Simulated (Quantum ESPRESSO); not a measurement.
# How volume changes the magnetism of MnB

MnB in the orthorhombic space group Pnma; a = 5.563 Å, b = 2.977 Å and c = 4.147 Å. Three magnetic states were followed over a range of volumes, computed with PBE in Quantum ESPRESSO (a plane-wave cutoff of 544 eV and 6 × 10 × 8 k-points); the cell was scaled and nothing relaxed.

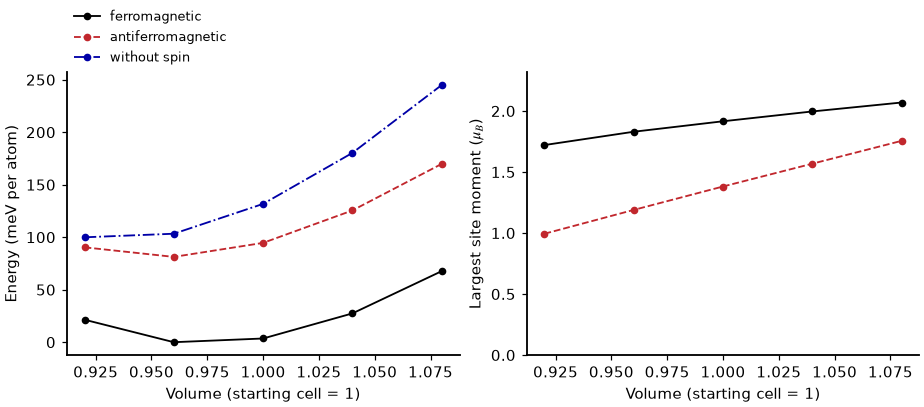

In the antiferromagnetic state 4 of 6 magnetic neighbours at 2.67 Å are antiparallel. Of the states tried, the ferromagnetic one is lowest at every volume. In the ferromagnetic state the largest moment grows from 1.72 to 2.07 μB as the cell expands from 0.92 to 1.08. The measured Curie temperature is about 546 K (PMC5338324).

Wall times in the study that this comes from, which may hold more runs than are used here (Quantum ESPRESSO's pw.x, SCF, MnB, 8 atoms, k-mesh 6×10×8, cutoff 544.2 eV), all on 4 MPI ranks of Arm Neoverse V1, shared host:

| level | runs | wall time |
| --- | --- | --- |
| PBE, spin-polarised | 10 | 2.3 to 4.5 min each |
| PBE | 5 | 56 to 90 s each |

[This study's Quantum ESPRESSO runs used version 7.5.]
